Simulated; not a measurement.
## Charge state 0 of Y_Zn in ZnS (F-43m)

Wanted: the geometry of Y_Zn at charge 0 in ZnS (F-43m), and the states that it brings. We take a cell of 54 host atoms with 1 Zn taken out and 1 Y put in.

Main program and level: unnamed code; plane-wave PAW DFT, r2SCAN; relaxation and single points of a defect supercell.

## 1. Set-up

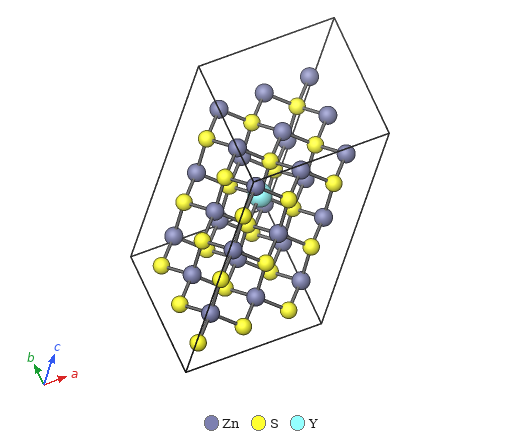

Start, viewed from a free direction; zinc blue, sulfur yellow, yttrium teal.

The cell holds 54 atoms: 26 Zn, 27 S and 1 Y. Cell: a = 11.435 Å, b = 11.435 Å, c = 11.435 Å, α = 60.0°, β = 60.0°, γ = 60.0°. It derives from ZnS (space group F-43m). Nearest the centre at fractional (0.667, 0.333, 0.667): Y47 at 0.00 Å, S22 at 2.33 Å, S40 at 2.33 Å, S24 at 2.33 Å, S28 at 2.33 Å, Zn43 at 3.81 Å, Zn35 at 3.81 Å, Zn11 at 3.81 Å.

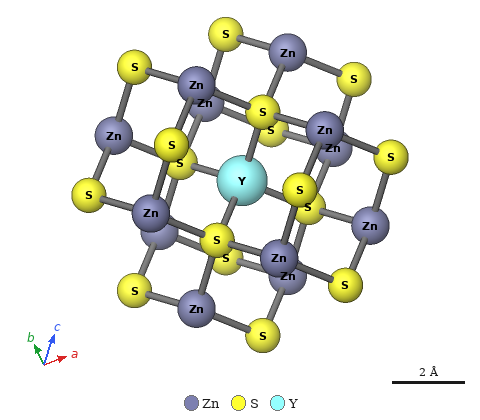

The atoms within 5 Å of the centre.

Coordinates:

```xyz
54
Lattice="0.0000 8.0855 8.0855 8.0855 0.0000 8.0855 8.0855 8.0855 0.0000" Properties=species:S:1:pos:R:3 pbc="T T T"
Zn    0.0000    0.0000    0.0000
S     4.0427    4.0427    4.0427
Zn    2.6952    2.6952    0.0000
S     6.7379    6.7379    4.0427
Zn    5.3903    5.3903    0.0000
S     9.4331    9.4331    4.0427
Zn    2.6952    0.0000    2.6952
S     6.7379    4.0427    6.7379
Zn    5.3903    2.6952    2.6952
S     9.4331    6.7379    6.7379
Zn    8.0855    5.3903    2.6952
S    12.1282    9.4331    6.7379
Zn    5.3903    0.0000    5.3903
S     9.4331    4.0427    9.4331
Zn    8.0855    2.6952    5.3903
S    12.1282    6.7379    9.4331
Zn   10.7806    5.3903    5.3903
S    14.8234    9.4331    9.4331
Zn    0.0000    2.6952    2.6952
S     4.0427    6.7379    6.7379
Zn    2.6952    5.3903    2.6952
S     6.7379    9.4331    6.7379
Zn    5.3903    8.0855    2.6952
S     9.4331   12.1282    6.7379
Zn    2.6952    2.6952    5.3903
S     6.7379    6.7379    9.4331
Zn    5.3903    5.3903    5.3903
S     9.4331    9.4331    9.4331
Zn    8.0855    8.0855    5.3903
S    12.1282   12.1282    9.4331
Zn    5.3903    2.6952    8.0855
S     9.4331    6.7379   12.1282
Zn    8.0855    5.3903    8.0855
S    12.1282    9.4331   12.1282
Zn   10.7806    8.0855    8.0855
S    14.8234   12.1282   12.1282
Zn    0.0000    5.3903    5.3903
S     4.0427    9.4331    9.4331
Zn    2.6952    8.0855    5.3903
S     6.7379   12.1282    9.4331
Zn    5.3903   10.7806    5.3903
S     9.4331   14.8234    9.4331
Zn    2.6952    5.3903    8.0855
S     6.7379    9.4331   12.1282
Zn    5.3903    8.0855    8.0855
S     9.4331   12.1282   12.1282
Y     8.0855   10.7806    8.0855
S    12.1282   14.8234   12.1282
Zn    5.3903    5.3903   10.7806
S     9.4331    9.4331   14.8234
Zn    8.0855    8.0855   10.7806
S    12.1282   12.1282   14.8234
Zn   10.7806   10.7806   10.7806
S    14.8234   14.8234   14.8234
```

Known beforehand: the electronic dielectric constant, 6.09, and the static one, 9.21, computed on the host (DFPT, PBEsol, on the r2SCAN cell), and a cell off the functional's own equilibrium shifts the ionic part.

The cell's shortest repeat is 11.4 Å.

The run is spin-polarised, with the moment locked to 1 μB.

## 2. Relaxing the atoms, r2SCAN

Random displacements of about 0.05 Å break the site symmetry at the start, so that the relaxation can reach a distorted minimum if there is one. Forces are taken at one point at (¼, ¼, ¼). The electron count is odd, so at least one spin is unpaired; this run locks the moment at 1 μB.

Input file q0_M1.relax/input.yaml:

```yaml
crystal:
  lattice:
    - [0.0, 2.69516123, 2.69516123]
    - [2.69516123, 0.0, 2.69516123]
    - [2.69516123, 2.69516123, 0.0]
  atoms:
    - { symbol: Zn, position: [0.0, 0.0, 0.0] }
    - { symbol: S, position: [0.75, 0.75, 0.75] }
  supercell: [3, 3, 3]
  defects: [{ substitution: { at: 46, symbol: "Y" } }]
basis:
  ecutwfc: 500
  xc_grid: 2
hamiltonian:
  xc: r2scan
  pseudopotentials: { kind: paw, paw: { folder: soft_1 } }
kpoints:
  mp_grid: { grid: [1, 1, 1], shift: [0.25, 0.25, 0.25] }
magnetization:
  spin_polarized: true
  initial_magnetization: 1
  spin_locking: { lock_magnetization: hard }
scf:
  occupations: { method: fixed }
  max_iter: 60
output:
  forces: true
  charged_corrections: { epsilon: 6.09, static_epsilon: 9.21 }
relax:
  f_tol: 0.02
  max_steps: 80
  random_displacement: { amplitude: 0.05, seed: 7793 }
checkpoint:
  write: "../q0_M1.relax.run"
  compress: false
  write_wavefunctions: true
  write_every: 100000
```

Started as:

```bash
> dft run input.yaml --threads 4 --pin off --max-ram 15073MiB --backend cpu --events-out ev --progress --plain --runs-dir out
```

Numbers of over 12 decimals in the logs are rounded to 6 here.

What it wrote:

```text
[... repeated set-up lines and file paths are left out, and long positions are rounded to six places ...]
Warning: This run holds its total moment fixed (magnetization.spin_locking.lock_magnetization: hard) and mixes its density by anderson or broyden (scf.mixing.algorithm, typed or taken by auto). [...]
Engine: dft, x86_64-unknown-linux-gnu
Pseudopotentials: kind: paw
Pseudopotential: Zn, paw, valence charge 12, recommended cutoff 500 eV (meta_gga), soft_1/Zn.paw
Pseudopotential: S, paw, valence charge 6, recommended cutoff 500 eV (meta_gga), soft_1/S.paw
Pseudopotential: Y, paw, valence charge 11, recommended cutoff 500 eV (meta_gga), soft_1/Y.paw
Functional definition: r2SCAN
  parameter k0 = 0.174
  parameter k1 = 0.065
  parameter a1 = 4.9479
  exchange = r2scan_x(k0 = k0, k1 = k1, a1 = a1)
  correlation = r2scan_c
Crystal: 54 atoms, lattice volume = 1057.178 Å³
Basis set: ecut = 500 eV, 26813 PW (Γ), exchange–correlation on 180×180×180 points (8 copies of the dense FFT grid, shifted against one another)
Bands: 297, of which v1, the nominal top of the filled ones, is band 243 counted from 1 (242 counted from 0)
Symmetry: 1 space group operations
k-points: 1
Non-local potential: Zn, projectors of the file, l = 0: 2, l = 1: 2, l = 2: 3, l = 3: 1
Non-local potential: S, projectors of the file, l = 0: 2, l = 1: 2, l = 2: 1
Non-local potential: Y, projectors of the file, l = 0: 3, l = 1: 2, l = 2: 2, l = 3: 1
PAW form: soft (Blöchl's): semilocal exchange-correlation on the pseudo side does not see the compensation charge
PAW frozen core: Zn, regenerated for the run's functional (the file was generated under x = pbe(κ = 0.804, μ = 0.219515), c = pbe(β = 0.066725))
PAW frozen core: S, regenerated for the run's functional (the file was generated under x = pbe(κ = 0.804, μ = 0.219515), c = pbe(β = 0.066725))
PAW frozen core: Y, regenerated for the run's functional (the file was generated under x = pbe(κ = 0.804, μ = 0.219515), c = pbe(β = 0.066725))
PAW one-centre angular grid: Zn, 590 points (default); XC on 160 Gauss nodes
PAW one-centre angular grid: S, 302 points (default); XC on 160 Gauss nodes
PAW one-centre angular grid: Y, 590 points (default); XC on 160 Gauss nodes
Initial density: superposition of atomic densities (chi_scale 0.1, normalization cell, long waves kept (reshape's long-wave potential 0.08 eV rms))
Starting moments: Σ|m| = 1 μB on 54 of 54 sites
Initial wavefunctions: pseudopotential atomic-orbital guess
Functional: x = r2scan, c = r2scan; τ floored in thin density (d = 2e-4 eV/Å³)
SCF iter   1: F=—  HF=-114837.401082 eV  |F-HF|=—  |Δ(HF+E_count)|=         —  Δρ=2.75e-2 (↑2.70e-2 ↓2.75e-2)  dr2=3.08e1  dr2_τ=2.34e-1  dr2_m=1.22e-1  M=1.000 μB ∫|m|=1.037 μB  β_m=1.20  ethr=3.10e-3  ⟨swp⟩=5.0  Hψ=2162  notcnv=0  defer=98
preconditioner: auto → Resta (q_TF=auto, 2.396 Å⁻¹)  ε∞=5.6  [insulator: Δε(μ)=0.014 eV  Ē_g=11.579 eV  n_scr=258 (ndim 8)  ℏωp=24.9 eV  f_vac=0.000  ε∞_Penn≈5.6]
spin=Collinear: Resta preconditioning applied to the charge; magnetization (m = ρ↑ − ρ↓) channel mixes plain (no charge-response kernel on spin).
SCF iter   2: F=—  HF=-114834.058790 eV  |F-HF|=—  |Δ(HF+E_count)|=    3.34e0  Δρ=1.63e-2 (↑1.63e-2 ↓1.62e-2)  dr2=1.23e1  dr2_τ=2.60e-2  dr2_m=3.17e-3  M=1.000 μB ∫|m|=1.147 μB  β_m=1.20  ethr=3.10e-3  ⟨swp⟩=3.0  Hψ=1143  notcnv=0  defer=105  κ⁻¹=1.0e0(r=1)
SCF iter   3: F=—  HF=-114832.814490 eV  |F-HF|=—  |Δ(HF+E_count)|=    1.24e0  Δρ=6.89e-3 (↑6.89e-3 ↓5.85e-3)  dr2=1.47e0  dr2_τ=1.44e-2  dr2_m=7.55e-2  M=1.000 μB ∫|m|=1.144 μB  β_m=1.20  ethr=2.53e-3  ⟨swp⟩=4.0  Hψ=1652  notcnv=0  defer=102  κ⁻¹=5.0e-2(r=2)
SCF iter   4: F=—  HF=-114833.028001 eV  |F-HF|=—  |Δ(HF+E_count)|=   2.14e-1  Δρ=4.69e-3 (↑4.69e-3 ↓4.51e-3)  dr2=1.01e0  dr2_τ=2.03e-3  dr2_m=2.75e-3  M=1.000 μB ∫|m|=1.063 μB  β_m=1.20  ethr=3.03e-4  ⟨swp⟩=3.0  Hψ=1065  notcnv=0  defer=105  κ⁻¹=8.8e-3(r=3)
SCF iter   5: F=—  HF=-114833.006280 eV  |F-HF|=—  |Δ(HF+E_count)|=   2.17e-2  Δρ=2.49e-3 (↑2.49e-3 ↓2.41e-3)  dr2=2.33e-1  dr2_τ=1.21e-3  dr2_m=4.85e-3  M=1.000 μB ∫|m|=1.097 μB  β_m=1.20  ethr=2.09e-4  ⟨swp⟩=3.0  Hψ=1066  notcnv=0  defer=105  κ⁻¹=5.0e-3(r=4)
SCF iter   6: F=—  HF=-114833.052873 eV  |F-HF|=—  |Δ(HF+E_count)|=   4.66e-2  Δρ=1.09e-3 (↑1.09e-3 ↓1.07e-3)  dr2=4.02e-2  dr2_τ=2.96e-4  dr2_m=1.54e-3  M=1.000 μB ∫|m|=1.098 μB  β_m=1.20  ethr=4.80e-5  ⟨swp⟩=3.5  Hψ=991  notcnv=0  defer=105  κ⁻¹=1.1e-3(r=5)
SCF iter   7: F=—  HF=-114833.057573 eV  |F-HF|=—  |Δ(HF+E_count)|=   4.70e-3  Δρ=7.37e-4 (↑7.37e-4 ↓7.31e-4)  dr2=1.65e-2  dr2_τ=9.51e-5  dr2_m=1.66e-4  M=1.000 μB ∫|m|=1.082 μB  β_m=1.20  ethr=8.28e-6  ⟨swp⟩=3.5  Hψ=987  notcnv=0  defer=105  κ⁻¹=3.6e-4(r=6)
SCF iter   8: F=—  HF=-114833.059728 eV  |F-HF|=—  |Δ(HF+E_count)|=   2.15e-3  Δρ=2.79e-4 (↑2.68e-4 ↓2.79e-4)  dr2=2.50e-3  dr2_τ=2.11e-5  dr2_m=8.48e-5  M=1.000 μB ∫|m|=1.078 μB  β_m=1.20  ethr=3.41e-6  ⟨swp⟩=3.0  Hψ=988  notcnv=0  defer=105  κ⁻¹=7.0e-5(r=7)
SCF iter   9: F=—  HF=-114833.061083 eV  |F-HF|=—  |Δ(HF+E_count)|=   1.36e-3  Δρ=1.31e-4 (↑1.25e-4 ↓1.31e-4)  dr2=5.01e-4  dr2_τ=3.81e-6  dr2_m=7.84e-6  M=1.000 μB ∫|m|=1.077 μB  β_m=1.20  ethr=5.16e-7  ⟨swp⟩=2.0  Hψ=1081  notcnv=0  defer=105  κ⁻¹=1.4e-5(r=8)
SCF iter  10: F=—  HF=-114833.061361 eV  |F-HF|=—  |Δ(HF+E_count)|=   2.78e-4  Δρ=7.45e-5 (↑7.41e-5 ↓7.45e-5)  dr2=1.52e-4  dr2_τ=1.07e-6  dr2_m=2.06e-6  M=1.000 μB ∫|m|=1.077 μB  β_m=1.20  ethr=1.03e-7  ⟨swp⟩=2.0  Hψ=971  notcnv=0  defer=105  κ⁻¹=4.3e-6(r=8)
SCF iter  11: F=—  HF=-114833.061510 eV  |F-HF|=—  |Δ(HF+E_count)|=   1.49e-4  Δρ=3.40e-5 (↑3.40e-5 ↓3.28e-5)  dr2=3.19e-5  dr2_τ=1.80e-7  dr2_m=5.16e-7  M=1.000 μB ∫|m|=1.077 μB  β_m=1.20  ethr=3.13e-8  ⟨swp⟩=2.0  Hψ=979  notcnv=0  defer=105  κ⁻¹=2.2e-5(r=8)
SCF iter  12: F=—  HF=-114833.061503 eV  |F-HF|=—  |Δ(HF+E_count)|=   7.20e-6  Δρ=2.04e-5 (↑1.99e-5 ↓2.04e-5)  dr2=1.63e-5  dr2_τ=1.04e-7  dr2_m=1.65e-7  M=1.000 μB ∫|m|=1.077 μB  β_m=1.20  ethr=2.06e-9  ⟨swp⟩=4.0  Hψ=1735  notcnv=0  κ⁻¹=3.7e-6(r=8)
SCF iter  13: F=—  HF=-114833.061495 eV  |F-HF|=—  |Δ(HF+E_count)|=   7.74e-6  Δρ=6.57e-6 (↑6.36e-6 ↓6.57e-6)  dr2=1.18e-6  dr2_τ=1.12e-8  dr2_m=5.70e-8  M=1.000 μB ∫|m|=1.077 μB  β_m=1.20  ethr=2.06e-9  ⟨swp⟩=3.5  Hψ=1588  notcnv=0  κ⁻¹=5.5e-6(r=8)
SCF iter  14: F=-114833.061496 eV  HF=-114833.061495 eV  |F-HF|=1.11e-6  |Δ(HF+E_count)|=   3.21e-8  Δρ=5.95e-6 (↑5.72e-6 ↓5.95e-6)  dr2=5.09e-7  dr2_τ=2.43e-9  dr2_m=5.78e-9  M=1.000 μB ∫|m|=1.077 μB  ethr=2.44e-10  ⟨swp⟩=3.0  Hψ=1510  notcnv=0
SCF 1 converged in 14 iterations: F = -114833.061496 eV  dr2 = 5.09e-7
[...]
SCF iter   1: F=—  HF=-114834.947593 eV  |F-HF|=—  |Δ(HF+E_count)|=         —  Δρ=3.03e-4 (↑2.87e-4 ↓3.03e-4)  dr2=2.06e-3  dr2_τ=7.43e-3  dr2_m=4.27e-6  M=1.000 μB ∫|m|=1.075 μB  β_m=1.20  ethr=4.44e-6  ⟨swp⟩=6.0  Hψ=1482  notcnv=0  defer=104
SCF iter   2: F=—  HF=-114834.961227 eV  |F-HF|=—  |Δ(HF+E_count)|=   1.36e-2  Δρ=2.24e-4 (↑2.24e-4 ↓2.22e-4)  dr2=1.10e-3  dr2_τ=1.18e-5  dr2_m=3.16e-7  M=1.000 μB ∫|m|=1.075 μB  β_m=1.20  ethr=4.24e-7  ⟨swp⟩=3.0  Hψ=1140  notcnv=0  defer=104  κ⁻¹=1.0e0(r=1)
SCF iter   3: F=—  HF=-114834.961214 eV  |F-HF|=—  |Δ(HF+E_count)|=   1.30e-5  Δρ=1.38e-4 (↑1.37e-4 ↓1.38e-4)  dr2=3.99e-4  dr2_τ=4.00e-6  dr2_m=8.90e-8  M=1.000 μB ∫|m|=1.075 μB  β_m=1.20  ethr=2.28e-7  ⟨swp⟩=2.0  Hψ=963  notcnv=0  defer=104  κ⁻¹=2.4e-2(r=2)
SCF iter   4: F=—  HF=-114834.961277 eV  |F-HF|=—  |Δ(HF+E_count)|=   6.27e-5  Δρ=2.99e-5 (↑2.99e-5 ↓2.97e-5)  dr2=3.06e-5  dr2_τ=2.22e-7  dr2_m=1.11e-7  M=1.000 μB ∫|m|=1.075 μB  β_m=1.20  ethr=8.22e-8  ⟨swp⟩=2.0  Hψ=981  notcnv=0  defer=100  κ⁻¹=4.9e-4(r=3)
SCF iter   5: F=—  HF=-114834.961975 eV  |F-HF|=—  |Δ(HF+E_count)|=   6.98e-4  Δρ=1.61e-5 (↑1.61e-5 ↓1.61e-5)  dr2=1.11e-5  dr2_τ=6.77e-8  dr2_m=6.00e-8  M=1.000 μB ∫|m|=1.075 μB  β_m=1.20  ethr=6.32e-9  ⟨swp⟩=2.0  Hψ=963  notcnv=0  defer=98  κ⁻¹=3.2e-4(r=4)
SCF iter   6: F=—  HF=-114834.961978 eV  |F-HF|=—  |Δ(HF+E_count)|=   2.91e-6  Δρ=5.34e-6 (↑4.67e-6 ↓5.34e-6)  dr2=8.98e-7  dr2_τ=8.08e-9  dr2_m=2.41e-8  M=1.000 μB ∫|m|=1.075 μB  β_m=1.20  ethr=2.29e-9  ⟨swp⟩=2.0  Hψ=981  notcnv=0  defer=98  κ⁻¹=6.2e-5(r=5)
SCF iter   7: F=—  HF=-114834.961978 eV  |F-HF|=—  |Δ(HF+E_count)|=   1.61e-7  Δρ=3.89e-6 (↑3.89e-6 ↓3.69e-6)  dr2=4.26e-7  dr2_τ=4.29e-9  dr2_m=1.76e-9  M=1.000 μB ∫|m|=1.075 μB  β_m=1.20  ethr=1.85e-10  ⟨swp⟩=2.0  Hψ=975  notcnv=0  defer=98  κ⁻¹=1.3e-5(r=6)
SCF iter   8: F=—  HF=-114834.961979 eV  |F-HF|=—  |Δ(HF+E_count)|=   1.36e-7  Δρ=1.27e-6 (↑1.22e-6 ↓1.27e-6)  dr2=4.12e-8  dr2_τ=4.05e-10  dr2_m=2.61e-9  M=1.000 μB ∫|m|=1.075 μB  β_m=1.20  ethr=2.06e-11  ⟨swp⟩=2.5  Hψ=2056  notcnv=0  κ⁻¹=2.6e-6(r=7)
SCF iter   9: F=-114834.961979 eV  HF=-114834.961979 eV  |F-HF|=6.02e-9  |Δ(HF+E_count)|=   3.08e-8  Δρ=6.22e-7 (↑6.22e-7 ↓6.13e-7)  dr2=1.56e-8  dr2_τ=7.78e-11  dr2_m=5.23e-11  M=1.000 μB ∫|m|=1.075 μB  ethr=8.50e-12  ⟨swp⟩=3.5  Hψ=1571  notcnv=0
SCF 6 converged in 9 iterations: F = -114834.961979 eV  dr2 = 1.56e-8
relax step   6: F+E_penalty+E_count = -114834.96197864 eV  Δ(F+E_penalty+E_count) = -5.384e-4 eV  max|allowed force component| = 9.988e-3 eV/Å  Δτ_max = 0.0219 Å  (9 SCF iters, accepted)
NSCF: frozen V_eff on 1 k-points
the band table was solved once a step of the walk had ended and its energy, with any forces and stress, was formed, with the checks that follow a solve (2674 applications of the Hamiltonian). They found nothing against the state; [...]
iter 1 solved again at ethr=3.24e-12 eV; its pass at ethr=3.10e-3 eV (dr2=1.57e-8 eV) is discarded
SCF iter   1: F=—  HF=-114834.961979 eV  |F-HF|=—  |Δ(HF+E_count)|=         —  Δρ=6.24e-7 (↑6.24e-7 ↓6.14e-7)  dr2=1.57e-8  dr2_τ=7.79e-11  dr2_m=5.46e-11  M=1.000 μB ∫|m|=1.075 μB  β_m=1.20  ethr=3.24e-12  ⟨swp⟩=2.5  Hψ=2131  notcnv=0
SCF iter   2: F=-114834.961979 eV  HF=-114834.961979 eV  |F-HF|=4.53e-9  |Δ(HF+E_count)|=   2.60e-9  Δρ=4.77e-7 (↑4.75e-7 ↓4.77e-7)  dr2=9.73e-9  dr2_τ=4.30e-11  dr2_m=2.62e-12  M=1.000 μB ∫|m|=1.075 μB  ethr=3.23e-12  ⟨swp⟩=2.0  Hψ=1087  notcnv=0
SCF 7 converged in 2 iterations: F = -114834.961979 eV  dr2 = 9.73e-9
NSCF: frozen V_eff on 1 k-points
the band table was solved once a step of the walk had ended and its energy, with any forces and stress, was formed, with the checks that follow a solve (1829 applications of the Hamiltonian). They found nothing against the state; [...]
SCF converged after 2 iterations
Stability not checked: this state was not tested for a lower state beside it, because the mixer in use, unlike msr1, does not test its closes by its own steps (another_mixer; see scf.mixing.algorithm and scf.lower_state_search)
Magnetization: 1.0000 μB (243.0000 up, 242.0000 down)
Absolute magnetization: 1.0898 μB (∫|ρ↑−ρ↓|, with the PAW one-centre terms)
Spin contamination: 0.0003 ħ² per cell (⟨S²⟩ above its minimum at these occupations)
Per-site moments (μB) at R_I (Å): [(0.00699728, 0.960802), (0.00881915, 0.949282), (0.00702479, 0.957541), [... 51 left out ...]
Free energy (F): -114834.961979 eV
Harris-Foulkes:  -114834.961979 eV  (|F-HF|=4.53e-9)
Internal energy: -114834.961979 eV  (E = F + TS)
E sigma→0 (E₀):  -114834.961979 eV
Fermi energy:    8.920214 (↑ 8.920214, ↓ 5.730471) eV
--- Per-component energies (eV) ---
  E_band       = -98.294130
  E_kinetic    = 6994.281230
  E_local      = -59852.856122  (includes V_loc(G=0)·N_el)
  E_nonlocal   = 22441.358525
  E_hartree    = 22878.737409
  E_xc         = -4269.686789
  E_vxc        = -3984.437672  (∫ρ·V_xc dr)
  E_paw        = -69315.282227  (= ΣΔE_a)
  E_vpaw       = -11648.826673  (= ΣTr[D̂ρ^β])
  E_aug_tail   = 0.001836  (compensation charges beyond the density's cutoff)
  E_vtau       = 194.710498  (kinetic-family band-sum trace: ∫τ·v_τ [+ j·A + Jᵃ·Aᵃ] dr)
  E_ewald      = -33703.650148
  E_core_change = -7.865692  (= ΣΔE_core)
  E_smearing   = -0.000000  (= −TS)
  E_closure    = 0.000000  (closes the sum)
  Σ components = -114834.961979   (vs F -114834.961979, Δ=0.00e0)
--- Forces (eV/Å), atoms counted from 1 ---
  atom   1  Zn    -0.00436255    -0.00043478     0.00161037
  atom   2  S      0.00100769    -0.00152756    -0.00011394
  [... 8 atoms left out ...]
  atom  11  Zn     0.00093032     0.00354719     0.00530983
  [... 10 atoms left out ...]
  atom  22  S     -0.00166592    -0.00157869    -0.00635297
  [... 1 atom left out ...]
  atom  24  S      0.00065376    -0.00095440    -0.00318264
  atom  25  Zn    -0.00399189    -0.00216456    -0.00094411
  [... 2 atoms left out ...]
  atom  28  S     -0.00127083    -0.00529680    -0.00116634
  [... 6 atoms left out ...]
  atom  35  Zn     0.00498695     0.00082242     0.00130885
  [... 4 atoms left out ...]
  atom  40  S     -0.00336047    -0.00205132    -0.00201859
  [... 2 atoms left out ...]
  atom  43  Zn    -0.00032674     0.00006364     0.00526284
  [... 3 atoms left out ...]
  atom  47  Y      0.00814646     0.00998134     0.00859076
  [... 5 atoms left out ...]
  atom  53  Zn     0.00347721     0.00035862     0.00171282
  [... 1 atom left out ...]
  max |Σ_I F_I| component: 6.96e-4 eV/Å
--- Band table (eV) ---
  k-point 0 ↑: bands = ["-37.4692", "-16.9430", "-16.9243", "-16.9241", [... 289 left out ...] "12.8904", "12.9210", "12.9938", "12.9942"]
  k-point 0 ↓: bands = ["-37.4687", "-16.9416", "-16.9226", "-16.9224", [... 289 left out ...] "12.9237", "12.9545", "13.0281", "13.0285"]
--- Relaxed structure (6 steps of the walk, 6 accepted, 0 SCFs on fresh bases) ---
  F+E_penalty+E_count = -114834.96197864 eV   max|allowed force component| = 9.988e-3 eV/Å
  atoms:
    - { symbol: Zn, position: [0.000527, -0.000705, -0.000305] }
    - { symbol: S, position: [0.251159, 0.249935, 0.250190] }
    [... 8 atoms left out ...]
    - { symbol: Zn, position: [0.006599, 0.335000, 0.667228] }
    [... 10 atoms left out ...]
    - { symbol: S, position: [0.578318, 0.245015, 0.577239] }
    [... 1 atom left out ...]
    - { symbol: S, position: [0.574197, 0.241060, 0.943078] }
    - { symbol: Zn, position: [0.324074, 0.335454, 0.003899] }
    [... 2 atoms left out ...]
    - { symbol: S, position: [0.574311, 0.610805, 0.573296] }
    [... 6 atoms left out ...]
    - { symbol: Zn, position: [0.324232, 0.671548, 0.667560] }
    [... 4 atoms left out ...]
    - { symbol: S, position: [0.944152, 0.241021, 0.573251] }
    [... 2 atoms left out ...]
    - { symbol: Zn, position: [0.668062, 0.334950, 0.005803] }
    [... 3 atoms left out ...]
    - { symbol: Y, position: [0.670141, 0.336814, 0.669081] }
    [... 5 atoms left out ...]
    - { symbol: Zn, position: [0.668162, 0.673485, 0.667218] }
    [... 1 atom left out ...]
```

The job ended after 8.5 min (4 threads of Intel Xeon Platinum 8259CL at 2.50GHz (Skylake/Cascade Lake), shared host; peak memory 5 GiB).

(Part 1 of 2 ends here.)

[Logs are printed without paths, hosts, clocks, repeated set-up lines and the standing remarks that a program may print on its own settings, such as how far it seeks lower states.]

[Hosts, paths, dates, database ids (printed as entryN), source tags and the programs' standing remarks are cut or masked in the printed files.]

[A defect's name tells the site on which it was built; relaxed atoms can leave that site.]

[For some hosts the program warned that the k-mesh of the response run may be too coarse for force constants and the static dielectric constant; such warnings are not shown here.]
